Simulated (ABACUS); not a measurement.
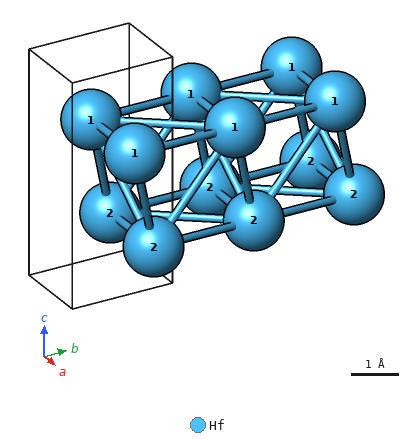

The starting structure (ball-and-stick view of the cell of the calculation, repeated 2 × 3 × 1, seen slightly off an axis; atoms are numbered from 1 in the order of the input).

# Geometry relaxation, with input and output: Hf (part 1 of 3)

- system: Hf (P6₃/mmc, 2 atoms in the cell)
- method: Kohn-Sham DFT of a periodic cell, PBE, PseudoDojo NC SR 0.5 PBE standard, no spin polarisation (ABACUS 3.10.1)

The structure derives from an entry of the Crystallography Open Database.

### Input
```
INPUT_PARAMETERS
suffix              Hf
calculation         cell-relax
basis_type          lcao
pseudo_dir          ./
orbital_dir         ./
latname             hexagonal
symmetry            1
dft_functional      pbe
ecutwfc             100
pseudo_rcut         10
nspin               1
nbands              16
ks_solver           genelpa
smearing_method     fd
smearing_sigma      0.00367493
scf_thr             1e-07
scf_nmax            100
mixing_type         broyden
mixing_beta         0.7
cal_force           1
cal_stress          1
out_mul             1
relax_nmax          60
force_thr_ev        0.005
relax_method        cg
out_stru            1
stress_thr          0.5
```

### File STRU
```
ATOMIC_SPECIES
Hf 178.4900 Hf.upf

NUMERICAL_ORBITAL
Hf_confined-atom_8au_3s2p2d1f.orb

LATTICE_CONSTANT
6.0408875026

LATTICE_PARAMETERS
1.5821941377

ATOMIC_POSITIONS
Direct

Hf
0.0
2
0.6666666667 0.3333333333 0.7500000000 1 1 1
0.3333333333 0.6666666667 0.2500000000 1 1 1
```

### File KPT
```
K_POINTS
0
Gamma
9 9 5 0 0 0
```

Hardware: 4 threads of Intel Xeon (Granite Rapids), 16 GiB of memory available, shared host.

Run as:
```bash
OMP_NUM_THREADS=1 mpirun -np 4 abacus > log
```

### Output
```
ABACUS v3.10.1

               Atomic-orbital Based Ab-initio Computation at UStc

 ------------------------------------------------------------------------------------

 READING GENERAL INFORMATION
                           global_out_dir = OUT.Hf/
                           global_in_card = INPUT
                               pseudo_dir = ./
                              orbital_dir = ./
                                    DSIZE = 4
                                    GSIZE = 1

 READING UNITCELL INFORMATION
                                    ntype = 1
                  lattice constant (Bohr) = 6.04089
              lattice constant (Angstrom) = 3.1967

 READING ATOM TYPE 1
                               atom label = Hf
                      L=0, number of zeta = 3
                      L=1, number of zeta = 2
                      L=2, number of zeta = 2
                      L=3, number of zeta = 1
             number of atom for this type = 2

                        TOTAL ATOM NUMBER = 2
DIRECT COORDINATES
    atom                   x                   y                   z     mag                  vx                  vy                  vz
taud_Hf1            0.6666666667        0.3333333333        0.7500000000  0.0000        0.0000000000        0.0000000000        0.0000000000
taud_Hf2            0.3333333333        0.6666666667        0.2500000000  0.0000        0.0000000000        0.0000000000        0.0000000000

                          Volume (Bohr^3) = 302.06
                             Volume (A^3) = 44.7606

 Lattice vectors: (Cartesian coordinate: in unit of a_0)
                   +1                  +0                  +0
                 -0.5           +0.866025                  +0
                   +0                  +0            +1.58219
 Reciprocal vectors: (Cartesian coordinate: in unit of 2 pi/a_0)
                   +1            +0.57735                  -0
                   -0             +1.1547                  -0
                   +0                  -0           +0.632034
 The esolver type has been set to : ksdft_lcao

                PAO radial cut off (Bohr) = 10

 Read in pseudopotential file is Hf.upf
                     pseudopotential type = NC
          exchange-correlation functional = PBE
                 nonlocal core correction = 1
                        valence electrons = 12
                                     lmax = 3
                           number of zeta = 4
                     number of projectors = 8
                           L of projector = 0
                           L of projector = 0
                           L of projector = 1
                           L of projector = 1
                           L of projector = 2
                           L of projector = 2
                           L of projector = 3
                           L of projector = 3
     initial pseudo atomic orbital number = 20

 SETUP THE ELECTRONS NUMBER
            electron number of element Hf = 12
      total electron number of element Hf = 24
            AUTOSET number of electrons:  = 24
                           occupied bands = 12
                                   NLOCAL = 52
                                   NBANDS = 16
                                   NBANDS = 16
                                   NLOCAL = 52

%%%%%%%%%%%%%%%%%%%%%%%%%%%%%%%%%%%%%%%%%%%%%%%%%%%%%%%%%%%%%%%%%%%%%%%%%%%%%%%%%%%%%%%%%%%%%%%%%%%%%%%%%%
 Warning: the number of valence electrons in pseudopotential > 4 for Hf: [Xe] 4f14 5d2 6s2
 Pseudopotentials with additional electrons can yield (more) accurate outcomes, but may be less efficient.
 If you're confident that your chosen pseudopotential is appropriate, you can safely ignore this warning.
%%%%%%%%%%%%%%%%%%%%%%%%%%%%%%%%%%%%%%%%%%%%%%%%%%%%%%%%%%%%%%%%%%%%%%%%%%%%%%%%%%%%%%%%%%%%%%%%%%%%%%%%%%

 SETUP THE PLANE WAVE BASIS
 energy cutoff for charge/potential (unit:Ry) = 400
            fft grid for charge/potential = [ 40, 40, 64 ]
                        fft grid division = [ 5, 5, 4 ]
        big fft grid for charge/potential = [ 8, 8, 16 ]
                                     nbxx = 256
                                     nrxx = 25600

 SETUP PLANE WAVES FOR CHARGE/POTENTIAL
                    number of plane waves = 40747
                         number of sticks = 1015

 PARALLEL PW FOR CHARGE/POTENTIAL
     PROC   COLUMNS(POT)             PW
        1            254          10188
        2            254          10186
        3            254          10188
        4            253          10185
 --------------- sum -------------------
        4           1015          40747
                            number of |g| = 1787
                                  max |g| = 369.733
                                  min |g| = 1.33333

----------- Double Check Mixing Parameters Begin ------------
mixing_type: broyden
mixing_beta: 0.7
mixing_gg0: 1
mixing_gg0_min: 0.1
mixing_ndim: 8
----------- Double Check Mixing Parameters End ------------

 LATTICE VECTORS: (CARTESIAN COORDINATE: IN UNIT OF A0)
                   +1                  +0                  +0
                 -0.5           +0.866025                  +0
                   +0                  +0            +1.58219
                       right hand lattice = 1
                                   NORM_A = 1
                                   NORM_B = 1
                                   NORM_C = 1.58219
                           ALPHA (DEGREE) = 90
                           BETA  (DEGREE) = 90
                           GAMMA (DEGREE) = 120

 The lattice vectors have been changed (STRU_SIMPLE.cif)

(for optimal symmetric configuration:)
                             BRAVAIS TYPE = 4
                     BRAVAIS LATTICE NAME = 04. Hexagonal cell
                                    ibrav = 4
                                    IBRAV = 4
                                  BRAVAIS = HEXAGONAL CELL
                       LATTICE CONSTANT A = 1
                                C/A RATIO = 1.58219
Original cell was already a primitive cell.
                        ROTATION MATRICES = 24
              PURE POINT GROUP OPERATIONS = 12
                   SPACE GROUP OPERATIONS = 24
                                       C2 = 3
                                       C3 = 2
                                       C4 = 0
                                       C6 = 0
                                       S1 = 3
                                       S3 = 0
                                       S4 = 0
                                       S6 = 2
                              POINT GROUP = D_3d
                                       C2 = 7
                                       C3 = 2
                                       C4 = 0
                                       C6 = 2
                                       S1 = 7
                                       S3 = 2
                                       S4 = 0
                                       S6 = 2
               POINT GROUP IN SPACE GROUP = D_6h

 SETUP K-POINTS
                                    nspin = 1
                   Input type of k points = Monkhorst-Pack(Gamma)
                                   nkstot = 405
                       right hand lattice = 1
(for reciprocal lattice: )
                             BRAVAIS TYPE = 4
                     BRAVAIS LATTICE NAME = 04. Hexagonal cell
                                    ibrav = 4
                       right hand lattice = 1
(for k-lattice: )
                             BRAVAIS TYPE = 4
                     BRAVAIS LATTICE NAME = 04. Hexagonal cell
                                    ibrav = 4
                       right hand lattice = 1
                        ROTATION MATRICES = 24
                               nkstot_ibz = 36
K-POINTS REDUCTION ACCORDING TO SYMMETRY
     IBZ    DIRECT_X    DIRECT_Y    DIRECT_Z  WEIGHT  ibz2bz
       1  0.00000000  0.00000000  0.00000000  0.0025       0
       2 -0.11111111  0.11111111  0.00000000  0.0148       1
       3 -0.22222222  0.22222222  0.00000000  0.0148       2
       4 -0.33333333  0.33333333  0.00000000  0.0148       3
       5 -0.44444444  0.44444444  0.00000000  0.0148       4
       6 -0.11111111  0.22222222  0.00000000  0.0148      10
       7 -0.22222222  0.33333333  0.00000000  0.0296      11
       8 -0.33333333  0.44444444  0.00000000  0.0296      12
       9  0.44444444  0.44444444  0.00000000  0.0148      13
      10 -0.22222222  0.44444444  0.00000000  0.0148      20
      11  0.44444444  0.33333333  0.00000000  0.0296      21
      12  0.33333333  0.33333333  0.00000000  0.0049      30
      13  0.00000000  0.00000000  0.20000000  0.0049      81
      14 -0.11111111  0.11111111  0.20000000  0.0296      82
      15 -0.22222222  0.22222222  0.20000000  0.0296      83
      16 -0.33333333  0.33333333  0.20000000  0.0296      84
      17 -0.44444444  0.44444444  0.20000000  0.0296      85
      18 -0.11111111  0.22222222  0.20000000  0.0296      91
      19 -0.22222222  0.33333333  0.20000000  0.0593      92
      20 -0.33333333  0.44444444  0.20000000  0.0593      93
      21  0.44444444  0.44444444  0.20000000  0.0296      94
      22 -0.22222222  0.44444444  0.20000000  0.0296     101
      23  0.44444444  0.33333333  0.20000000  0.0593     102
      24  0.33333333  0.33333333  0.20000000  0.0099     111
      25  0.00000000  0.00000000  0.40000000  0.0049     162
      26 -0.11111111  0.11111111  0.40000000  0.0296     163
      27 -0.22222222  0.22222222  0.40000000  0.0296     164
      28 -0.33333333  0.33333333  0.40000000  0.0296     165
      29 -0.44444444  0.44444444  0.40000000  0.0296     166
      30 -0.11111111  0.22222222  0.40000000  0.0296     172
[... 6 further k points ...]

                               nkstot now = 36
[... K-POINTS DIRECT COORDINATES: 36 rows ...]

           k-point number in this process = 36
       minimum distributed K point number = 36
[... stars of the k points ...]

[... K-POINTS CARTESIAN COORDINATES: 36 rows ...]

[... K-POINTS DIRECT COORDINATES: 36 rows ...]

 SETUP PLANE WAVES FOR WAVE FUNCTIONS
     energy cutoff for wavefunc (unit:Ry) = 100
              fft grid for wave functions = [ 40, 40, 64 ]
                    number of plane waves = 6705
                         number of sticks = 301

 PARALLEL PW FOR WAVE FUNCTIONS
     PROC   COLUMNS(POT)             PW
        1             75           1675
        2             75           1675
        3             75           1675
        4             76           1680
 --------------- sum -------------------
        4            301           6705

 SET NONLOCAL PSEUDOPOTENTIAL PROJECTORS
 max number of nonlocal projetors among all species is 8

 -------------------------------------------
 STEP OF RELAXATION : 1
 -------------------------------------------

 SETUP SEARCHING RADIUS FOR PROGRAM TO SEARCH ADJACENT ATOMS
                  longest orb rcut (Bohr) = 8
   longest nonlocal projector rcut (Bohr) = 2.46
                     search radius (Bohr) = 20.9
              searching radius is (Bohr)) = 20.9
         searching radius unit is (Bohr)) = 6.04
                         PeriodicBoundary = 1
                        Radius(unit:lat0) = 3.46
                                   glayer = [ 5, 5, 4 ]
                             glayer_minus = [ 4, 4, 3 ]

Find the coordinate range of the input atom(unit:lat0).
                                  min_tau = [ -6, -3.18, -4.35 ]
                                  max_tau = [ 6.5, 4.04, 5.93 ]
                                BoxNumber = [ 9, 9, 7 ]

 SETUP EXTENDED REAL SPACE GRID FOR GRID INTEGRATION
                          real space grid = [ 40, 40, 64 ]
                 big cell numbers in grid = [ 8, 8, 16 ]
             meshcell numbers in big cell = [ 5, 5, 4 ]
                        extended fft grid = [ 13, 13, 14 ]
                dimension of extened grid = [ 35, 35, 45 ]
                            UnitCellTotal = 75
              Atom number in sub-FFT-grid = 2
    Local orbitals number in sub-FFT-grid = 52
                                ParaV.nnr = 64558
                                 init_chg = atomic

 LCAO ALGORITHM --------------- ION=   1  ELEC=   1--------------------------------

 Density error is 0.0488891941496
----------------------------------------------------------
     Energy           Rydberg                 eV
----------------------------------------------------------
 E_KohnSham     -225.6495419479      -3070.1195215809
 E_Harris       -226.9634144146      -3087.9956735735
 E_Fermi        1.0895210612         14.8236945237
----------------------------------------------------------

 LCAO ALGORITHM --------------- ION=   1  ELEC=   2--------------------------------

 Density error is 0.0128873065582
----------------------------------------------------------
     Energy           Rydberg                 eV
```

Timing: the PBE cell relaxation behind this (2 atoms in its input) took 17 s on 4 MPI ranks of Intel Xeon 6975P-C (Granite Rapids). The machine was shared with other jobs.
